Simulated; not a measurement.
# Run report: EuZn2P2, geometry relaxation (part 1 of 2)

The run: geometry relaxation of EuZn2P2 (5 atoms in the cell). Method and program: DFT PBE, spin-orbit coupling, plane waves, PAW.

The structure derives from a Materials Project entry. It belongs to a series of runs on one base structure; here: volume 19.734 Å³/atom. Figures and captions count atoms from 1; the log counts them from 0 in places.

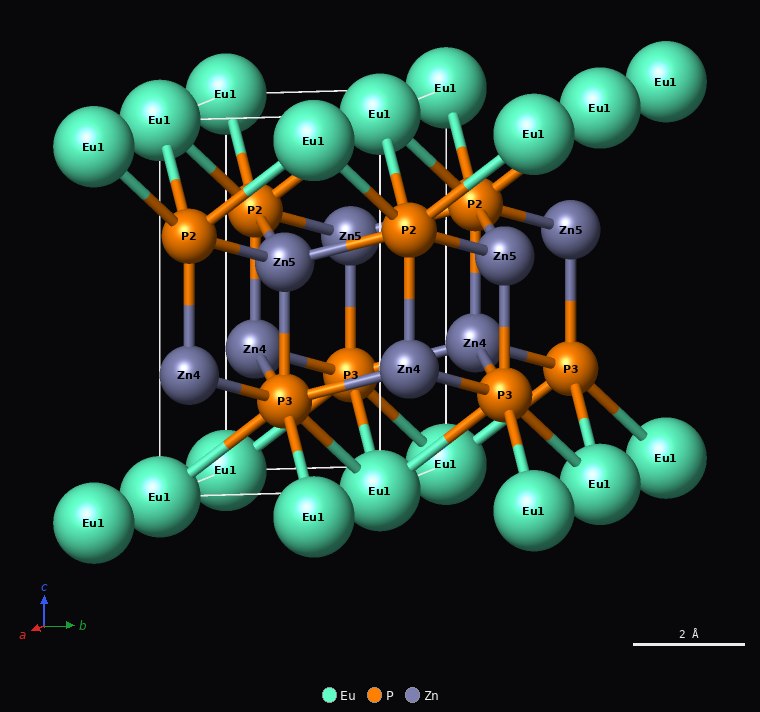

Figure 1. The starting structure (ball-and-stick view of the cell of the calculation, repeated 2 × 2 × 1, seen slightly off an axis; atoms are numbered from 1 in the order of the input). An atom can appear more than once, as a periodic image. Near neighbours in the periodic cell (some may lie outside the picture): Eu has 6 P at 2.98 Å; P has 3 Eu at 2.98 Å and 4 Zn at 2.45 to 2.53 Å; Zn has 4 P at 2.45 to 2.53 Å.

The input
```yaml
crystal:
  lattice:
    - [4.0787900495, 0.0, 0.0]
    - [-2.0393950248, 3.5323357996, 0.0]
    - [0.0, 0.0, 6.8484506744]
  atoms:
    - { symbol: Eu, position: [0.0, 0.0, 0.0], spin: 6.97, spin_axis: [0.0, 0.0, 1.0] }
    - { symbol: P, position: [0.6666666667, 0.3333333333, 0.7332709854] }
    - { symbol: P, position: [0.3333333333, 0.6666666667, 0.2667290146] }
    - { symbol: Zn, position: [0.6666666667, 0.3333333333, 0.3643455269] }
    - { symbol: Zn, position: [0.3333333333, 0.6666666667, 0.6356544731] }
basis:
  ecutwfc: 420
  ecutrho_ratio: 4
kpoints:
  mp_grid: { grid: [8, 8, 4] }
hamiltonian:
  xc: pbe
scf:
  occupations: { method: gaussian, width: 0.05 }
output:
  forces: true
  stress: true
  eigenvalues: true
  populations: true
magnetization:
  noncollinear: true
  spin_orbit: true
relax:
  f_tol: 0.01
  max_steps: 40
  cell: { stress_tol: 0.1, fix: [volume] }
```

Run on 4 threads of Arm Neoverse V2, 24 GiB of memory available, shared host.

Launched with:
```bash
dft run input.yaml --threads 4 --pin off --max-ram 7168MiB --backend cpu --events-out ev --progress --plain --runs-dir out
```

What the program printed
```
Eu: projections on atomic orbitals take those of the free atom [Kr 4d10] 4f7 5s2 5p6 5d0 6s2, of charge +0.00 (hamiltonian.pseudopotentials.projection_atoms); the dataset's partial waves leave at most 9.9e-4 of an orbital's norm unspanned inside its sphere
band count auto-derived: 66, from the close of a first SCF at 62 (N_el = 51.0; filled up to band 51; 62 by the electrons, moments and atoms)
Engine: dft, aarch64-unknown-linux-gnu
Pseudopotentials: kind: paw_fr
Pseudopotential: Eu, paw_fr, valence charge 17, recommended cutoff 420 eV (normal), Eu.paw#standard-fr
Pseudopotential: P, paw_fr, valence charge 5, recommended cutoff 420 eV (normal), P.paw#standard-fr
Pseudopotential: Zn, paw_fr, valence charge 12, recommended cutoff 420 eV (normal), Zn.paw#standard-fr
Functional definition: PBE
  parameter kappa = 0.804
  parameter beta = 0.06672455060314922
  exchange = pbe_x(kappa = kappa, mu = beta*pi^2/3)
  correlation = pbe_c(beta = beta)
Crystal: 5 atoms, lattice volume = 98.670 Å³
Basis set: ecut = 420 eV, 1943 PW (Γ), exchange–correlation on 60×60×96 points (8 copies of the dense FFT grid, shifted against one another)
Bands: 62, of which v1, the nominal top of the filled ones, is band 51 counted from 1 (50 counted from 0)
Symmetry: 6 space group operations + 6 with time reversal
Magnetic group: BNS 164.89 (UNI 1319), of the structure as read, at distance tolerance 4.6e-5 Å
k-points: 35 of 256 (time reversal used)
Projection manifold: j_resolved (fully-relativistic pseudo-atomic orbitals)
Non-local potential: Eu, projectors of the file, l = 0: 3, l = 1: 4, l = 2: 4, l = 3: 6
Non-local potential: P, projectors of the file, l = 0: 2, l = 1: 4, l = 2: 4
Non-local potential: Zn, projectors of the file, l = 0: 2, l = 1: 4, l = 2: 6, l = 3: 2
PAW form: soft (Blöchl's): semilocal exchange-correlation on the pseudo side does not see the compensation charge
PAW one-centre angular grid: Eu, 590 points (default); XC on 64 Gauss nodes
PAW one-centre angular grid: P, 110 points (default); XC on 64 Gauss nodes
PAW one-centre angular grid: Zn, 590 points (default); XC on 64 Gauss nodes
Initial density: superposition of atomic densities (chi_scale 0.1, normalization cell)
Starting moments: Σ|m| = 6.97 μB on 1 of 5 sites
Initial wavefunctions: pseudopotential atomic-orbital guess
Functional: x = pbe(κ = 0.804, μ = 0.2195149727645171), c = pbe(β = 0.06672455060314922)
SCF iter   1: F=—  HF=-16928.746624 eV  |F-HF|=—  |Δ(HF+E_count)|=         —  Δρ=3.46e-1  dr2=1.03e1  dr2_m=2.71e1  ethr=3.10e-3  |M|=6.90e0 ∫|m|=7.38e0 μB  |m|>n=0.0e0 m-floor=0.0e0 τ_xc=6.0e-15 mc-row=0.0e0  β_m=1.00  ⟨swp⟩=8.7  Hψ=12014  notcnv=0
preconditioner: auto → Kerker (q_TF=auto, 2.444 Å⁻¹)  [metal: Δε(μ)=0.037 eV  Ē_g=7.774 eV  σ=0.050 eV  W_gap=0.37  n_scr=22 (ndim 8)  ℏωp=26.2 eV  f_vac=0.000  D(μ)=0.20/eV (n_scr^D=0)]
spin=Noncollinear: Kerker preconditioning applied to the charge; magnetization (m_x, m_y, m_z) channels mix plain (no charge-response kernel on spin).
SCF iter   2: F=—  HF=-16921.464155 eV  |F-HF|=—  |Δ(HF+E_count)|=    7.28e0  Δρ=4.76e-2  dr2=3.44e0  dr2_m=5.12e-1  ethr=3.10e-3  |M|=6.92e0 ∫|m|=7.16e0 μB  |m|>n=1.4e-3 m-floor=1.4e-3 τ_xc=7.3e-4 mc-row=1.4e-3  β_m=1.00  ⟨swp⟩=4.1  Hψ=6543  notcnv=0  defer=214
SCF iter   3: F=—  HF=-16923.237418 eV  |F-HF|=—  |Δ(HF+E_count)|=    1.77e0  Δρ=1.93e-2  dr2=1.09e0  dr2_m=6.19e-3  ethr=3.10e-3  |M|=6.94e0 ∫|m|=7.09e0 μB  |m|>n=1.0e-3 m-floor=1.0e-3 τ_xc=1.2e-3 mc-row=1.0e-3  β_m=0.30  ⟨swp⟩=3.5  Hψ=3453  notcnv=0  defer=198
SCF iter   4: F=—  HF=-16926.367191 eV  |F-HF|=—  |Δ(HF+E_count)|=    3.13e0  Δρ=1.30e-2  dr2=2.55e-1  dr2_m=1.06e-2  ethr=2.14e-3  |M|=6.94e0 ∫|m|=7.10e0 μB  |m|>n=2.1e-4 m-floor=2.1e-4 τ_xc=1.6e-3 mc-row=2.1e-4  β_m=1.00  ⟨swp⟩=3.4  Hψ=4679  notcnv=0  defer=192
SCF iter   5: F=—  HF=-16927.832428 eV  |F-HF|=—  |Δ(HF+E_count)|=    1.47e0  Δρ=5.99e-3  dr2=4.84e-2  dr2_m=6.18e-3  ethr=4.99e-4  |M|=6.95e0 ∫|m|=7.07e0 μB  |m|>n=2.3e-5 m-floor=2.3e-5 τ_xc=1.3e-3 mc-row=2.3e-5  β_m=0.30  ⟨swp⟩=4.1  Hψ=4222  notcnv=0  defer=192
SCF iter   6: F=—  HF=-16928.491296 eV  |F-HF|=—  |Δ(HF+E_count)|=   6.59e-1  Δρ=6.35e-3  dr2=1.12e-2  dr2_m=9.11e-3  ethr=9.49e-5  |M|=6.95e0 ∫|m|=7.06e0 μB  |m|>n=0.0e0 m-floor=0.0e0 τ_xc=1.2e-3 mc-row=0.0e0  β_m=0.30  ⟨swp⟩=3.3  Hψ=4640  notcnv=0  defer=175
Mixer restart at iter 6: flushing history
spin-set hold released at iteration 6 (site moments contracting): the magnetisation degrees of freedom join the quasi-Newton model from the next iteration; the mixer history was flushed
SCF iter   7: F=—  HF=-16928.775812 eV  |F-HF|=—  |Δ(HF+E_count)|=   2.85e-1  Δρ=5.31e-3  dr2=8.58e-3  dr2_m=6.37e-3  ethr=2.20e-5  |M|=6.95e0 ∫|m|=7.07e0 μB  |m|>n=0.0e0 m-floor=0.0e0 τ_xc=1.1e-3 mc-row=0.0e0  β_m=0.65  ⟨swp⟩=2.4  Hψ=3999  notcnv=0  defer=175
SCF iter   8: F=—  HF=-16929.046619 eV  |F-HF|=—  |Δ(HF+E_count)|=   2.71e-1  Δρ=6.31e-3  dr2=2.54e-2  dr2_m=8.99e-3  ethr=1.68e-5  |M|=6.94e0 ∫|m|=7.06e0 μB  |m|>n=0.0e0 m-floor=0.0e0 τ_xc=1.0e-3 mc-row=0.0e0  β_m=0.60  ⟨swp⟩=3.0  Hψ=5755  notcnv=0  defer=175
SCF iter   9: F=—  HF=-16929.044347 eV  |F-HF|=—  |Δ(HF+E_count)|=   2.27e-3  Δρ=1.03e-3  dr2=3.13e-3  dr2_m=1.35e-4  ethr=1.68e-5  |M|=6.96e0 ∫|m|=7.08e0 μB  |m|>n=0.0e0 m-floor=0.0e0 τ_xc=1.1e-3 mc-row=0.0e0  β_m=0.68  ⟨swp⟩=2.8  Hψ=3539  notcnv=0  defer=175
SCF iter  10: F=—  HF=-16929.044894 eV  |F-HF|=—  |Δ(HF+E_count)|=   5.47e-4  Δρ=6.02e-4  dr2=1.03e-3  dr2_m=8.22e-5  ethr=6.13e-6  |M|=6.96e0 ∫|m|=7.08e0 μB  |m|>n=0.0e0 m-floor=0.0e0 τ_xc=1.1e-3 mc-row=0.0e0  β_m=0.84  ⟨swp⟩=1.4  Hψ=2527  notcnv=0  defer=171
SCF iter  11: F=—  HF=-16929.045253 eV  |F-HF|=—  |Δ(HF+E_count)|=   3.59e-4  Δρ=1.11e-3  dr2=1.55e-3  dr2_m=2.22e-4  ethr=2.02e-6  |M|=6.96e0 ∫|m|=7.08e0 μB  |m|>n=0.0e0 m-floor=0.0e0 τ_xc=1.1e-3 mc-row=0.0e0  β_m=0.78  ⟨swp⟩=2.0  Hψ=3840  notcnv=0  defer=171
SCF iter  12: F=—  HF=-16929.045289 eV  |F-HF|=—  |Δ(HF+E_count)|=   3.51e-5  Δρ=7.97e-4  dr2=7.23e-4  dr2_m=9.39e-5  ethr=2.02e-6  |M|=6.96e0 ∫|m|=7.08e0 μB  |m|>n=0.0e0 m-floor=0.0e0 τ_xc=1.1e-3 mc-row=0.0e0  β_m=0.56  ⟨swp⟩=2.0  Hψ=2721  notcnv=0  defer=171
SCF iter  13: F=—  HF=-16929.045213 eV  |F-HF|=—  |Δ(HF+E_count)|=   7.60e-5  Δρ=1.26e-4  dr2=2.52e-5  dr2_m=2.56e-6  ethr=1.42e-6  |M|=6.96e0 ∫|m|=7.08e0 μB  |m|>n=0.0e0 m-floor=0.0e0 τ_xc=1.1e-3 mc-row=0.0e0  β_m=0.64  ⟨swp⟩=2.1  Hψ=3369  notcnv=0  defer=171
SCF iter  14: F=—  HF=-16929.045259 eV  |F-HF|=—  |Δ(HF+E_count)|=   4.61e-5  Δρ=3.71e-5  dr2=1.09e-6  dr2_m=2.24e-7  ethr=4.94e-8  |M|=6.96e0 ∫|m|=7.08e0 μB  |m|>n=0.0e0 m-floor=0.0e0 τ_xc=1.1e-3 mc-row=0.0e0  β_m=0.82  ⟨swp⟩=2.7  Hψ=3441  notcnv=0  defer=171
SCF iter  15: F=—  HF=-16929.045259 eV  |F-HF|=—  |Δ(HF+E_count)|=   3.12e-7  Δρ=2.75e-5  dr2=7.73e-7  dr2_m=1.06e-7  ethr=2.14e-9  |M|=6.96e0 ∫|m|=7.08e0 μB  |m|>n=0.0e0 m-floor=0.0e0 τ_xc=1.1e-3 mc-row=0.0e0  β_m=0.76  ⟨swp⟩=2.1  Hψ=3598  notcnv=0  defer=171
SCF iter  16: F=-16929.045259 eV  HF=-16929.045259 eV  |F-HF|=7.97e-10  |Δ(HF+E_count)|=   5.06e-8  Δρ=3.59e-6  dr2=1.37e-8  dr2_m=2.95e-9  ethr=1.96e-10  |M|=6.96e0 ∫|m|=7.08e0 μB  |m|>n=0.0e0 m-floor=0.0e0 τ_xc=1.1e-3 mc-row=0.0e0  ⟨swp⟩=20.8  Hψ=15042  notcnv=0
SCF 1, on 62 bands, converged in 16 iterations: F = -16929.045259 eV; the run's SCF on all bands comes behind
  greatest PAW one-centre occupation: 0.987 electrons in one spin orbital (limit 2), on the Eu atom at site 0 (counted from 0), in its partial waves of l = 0
Bands: 66, of which v1, the nominal top of the filled ones, is band 51 counted from 1 (50 counted from 0)
Projection manifold: j_resolved (fully-relativistic pseudo-atomic orbitals)
Initial density: handed on by an earlier stage of this run
Starting moments: Σ|m| = 6.97 μB on 1 of 5 sites; this step starts from the density that it was given
iter 1 solved again at ethr=6.74e-6 eV; its pass at ethr=3.10e-3 eV (dr2=3.44e-3 eV) is discarded
SCF iter   1: F=—  HF=-16929.045205 eV  |F-HF|=—  |Δ(HF+E_count)|=         —  Δρ=4.81e-6  dr2=2.65e-8  dr2_m=5.26e-9  ethr=6.74e-6  |M|=6.96e0 ∫|m|=7.08e0 μB  |m|>n=0.0e0 m-floor=0.0e0 τ_xc=1.1e-3 mc-row=0.0e0  β_m=0.30  ⟨swp⟩=3.7  Hψ=19289  notcnv=0
eigensolver tolerance schedule: the retry pair's looser diagonalisation over-reported the residual by 129729.15 of it (diagonalisation noise at an unbounded share of the residual, at the tolerance the schedule requests for it); recorded, not acted on — ethr = c·dr2/N_el stays at c = 1.0e-1
preconditioner: auto → Kerker (q_TF=auto, 2.444 Å⁻¹)  [metal: Δε(μ)=0.009 eV  Ē_g=10.160 eV  σ=0.050 eV  W_gap=0.10  n_scr=22 (ndim 8)  ℏωp=26.2 eV  f_vac=0.011  D(μ)=2.02/eV (n_scr^D=10)]
spin=Noncollinear: Kerker preconditioning applied to the charge; magnetization (m_x, m_y, m_z) channels mix plain (no charge-response kernel on spin).
SCF iter   2: F=—  HF=-16929.045259 eV  |F-HF|=—  |Δ(HF+E_count)|=   5.38e-5  Δρ=3.09e-6  dr2=1.59e-8  dr2_m=9.30e-10  ethr=5.20e-11  |M|=6.96e0 ∫|m|=7.08e0 μB  |m|>n=0.0e0 m-floor=0.0e0 τ_xc=1.1e-3 mc-row=0.0e0  β_m=0.26  ⟨swp⟩=14.9  Hψ=16943  notcnv=0
SCF iter   3: F=-16929.045259 eV  HF=-16929.045259 eV  |F-HF|=1.12e-9  |Δ(HF+E_count)|=  4.04e-10  Δρ=2.48e-6  dr2=7.30e-9  dr2_m=9.83e-10  ethr=3.12e-11  |M|=6.96e0 ∫|m|=7.08e0 μB  |m|>n=0.0e0 m-floor=0.0e0 τ_xc=1.1e-3 mc-row=0.0e0  ⟨swp⟩=2.0  Hψ=6143  notcnv=0
SCF 2 converged in 3 iterations: F = -16929.045259 eV  dr2 = 7.30e-9
relax step   1: F+E_penalty+E_count = -16929.04525892 eV  Δ(F+E_penalty+E_count) = +0.000e0 eV  max|allowed force component| = 2.162e-2 eV/Å  Δτ_max = 0.0000 Å  P = +0.241 GPa  Ω = 98.670 Å³  fix = [volume]  reactions: volume +0.241 GPa  (19 SCF iters, dr2 threshold 1.00e-7 eV, accepted)
Projection manifold: j_resolved (fully-relativistic pseudo-atomic orbitals)
Initial wavefunctions: those handed on with the density
iter 1 solved again at ethr=4.13e-7 eV; its pass at ethr=3.10e-3 eV (dr2=2.11e-4 eV) is discarded
SCF iter   1: F=—  HF=-16929.045403 eV  |F-HF|=—  |Δ(HF+E_count)|=         —  Δρ=5.38e-4  dr2=2.15e-4  dr2_m=6.54e-5  ethr=4.13e-7  |M|=6.96e0 ∫|m|=7.08e0 μB  |m|>n=0.0e0 m-floor=0.0e0 τ_xc=1.1e-3 mc-row=0.0e0  β_m=0.30  ⟨swp⟩=3.1  Hψ=9998  notcnv=0
preconditioner: auto → Kerker (q_TF=auto, 2.444 Å⁻¹)  [metal: Δε(μ)=0.009 eV  Ē_g=10.156 eV  σ=0.050 eV  W_gap=0.10  n_scr=22 (ndim 8)  ℏωp=26.2 eV  f_vac=0.011  D(μ)=2.02/eV (n_scr^D=10)]
spin=Noncollinear: Kerker preconditioning applied to the charge; magnetization (m_x, m_y, m_z) channels mix plain (no charge-response kernel on spin).
SCF iter   2: F=—  HF=-16929.045408 eV  |F-HF|=—  |Δ(HF+E_count)|=   4.89e-6  Δρ=3.59e-4  dr2=1.75e-4  dr2_m=2.91e-5  ethr=4.13e-7  |M|=6.96e0 ∫|m|=7.08e0 μB  |m|>n=0.0e0 m-floor=0.0e0 τ_xc=1.1e-3 mc-row=0.0e0  β_m=0.47  ⟨swp⟩=1.0  Hψ=2311  notcnv=0
SCF iter   3: F=—  HF=-16929.045414 eV  |F-HF|=—  |Δ(HF+E_count)|=   6.13e-6  Δρ=3.57e-4  dr2=9.73e-5  dr2_m=2.88e-5  ethr=3.44e-7  |M|=6.95e0 ∫|m|=7.08e0 μB  |m|>n=0.0e0 m-floor=0.0e0 τ_xc=1.1e-3 mc-row=0.0e0  β_m=0.35  ⟨swp⟩=1.4  Hψ=2395  notcnv=0
SCF iter   4: F=—  HF=-16929.045403 eV  |F-HF|=—  |Δ(HF+E_count)|=   1.08e-5  Δρ=4.90e-5  dr2=1.56e-5  dr2_m=4.21e-8  ethr=1.91e-7  |M|=6.96e0 ∫|m|=7.08e0 μB  |m|>n=0.0e0 m-floor=0.0e0 τ_xc=1.1e-3 mc-row=0.0e0  β_m=0.65  ⟨swp⟩=2.0  Hψ=4139  notcnv=0
SCF iter   5: F=—  HF=-16929.045448 eV  |F-HF|=—  |Δ(HF+E_count)|=   4.44e-5  Δρ=2.39e-5  dr2=7.86e-7  dr2_m=3.01e-8  ethr=3.07e-8  |M|=6.95e0 ∫|m|=7.08e0 μB  |m|>n=0.0e0 m-floor=0.0e0 τ_xc=1.1e-3 mc-row=0.0e0  β_m=0.61  ⟨swp⟩=2.0  Hψ=2868  notcnv=0
SCF iter   6: F=—  HF=-16929.045448 eV  |F-HF|=—  |Δ(HF+E_count)|=   1.01e-7  Δρ=1.60e-5  dr2=3.37e-7  dr2_m=1.30e-8  ethr=1.54e-9  |M|=6.95e0 ∫|m|=7.08e0 μB  |m|>n=0.0e0 m-floor=0.0e0 τ_xc=1.1e-3 mc-row=0.0e0  β_m=0.52  ⟨swp⟩=2.0  Hψ=3749  notcnv=0
SCF iter   7: F=—  HF=-16929.045448 eV  |F-HF|=—  |Δ(HF+E_count)|=   7.67e-8  Δρ=7.87e-6  dr2=9.50e-8  dr2_m=6.56e-9  ethr=6.62e-10  |M|=6.95e0 ∫|m|=7.08e0 μB  |m|>n=0.0e0 m-floor=0.0e0 τ_xc=1.1e-3 mc-row=0.0e0  β_m=0.76  ⟨swp⟩=2.0  Hψ=3611  notcnv=0
SCF iter   8: F=-16929.045448 eV  HF=-16929.045448 eV  |F-HF|=2.95e-10  |Δ(HF+E_count)|=   2.26e-8  Δρ=2.79e-6  dr2=1.04e-8  dr2_m=4.28e-10  ethr=1.06e-10  |M|=6.95e0 ∫|m|=7.08e0 μB  |m|>n=0.0e0 m-floor=0.0e0 τ_xc=1.1e-3 mc-row=0.0e0  ⟨swp⟩=14.4  Hψ=14163  notcnv=0
SCF 3 converged in 8 iterations: F = -16929.045448 eV  dr2 = 1.04e-8
```

The PBE fixed-volume relaxation with spin-orbit coupling behind this (5 atoms in its input) took 95 s of wall time on 4 threads of Arm Neoverse V2. The machine was shared, and the program was a development build.
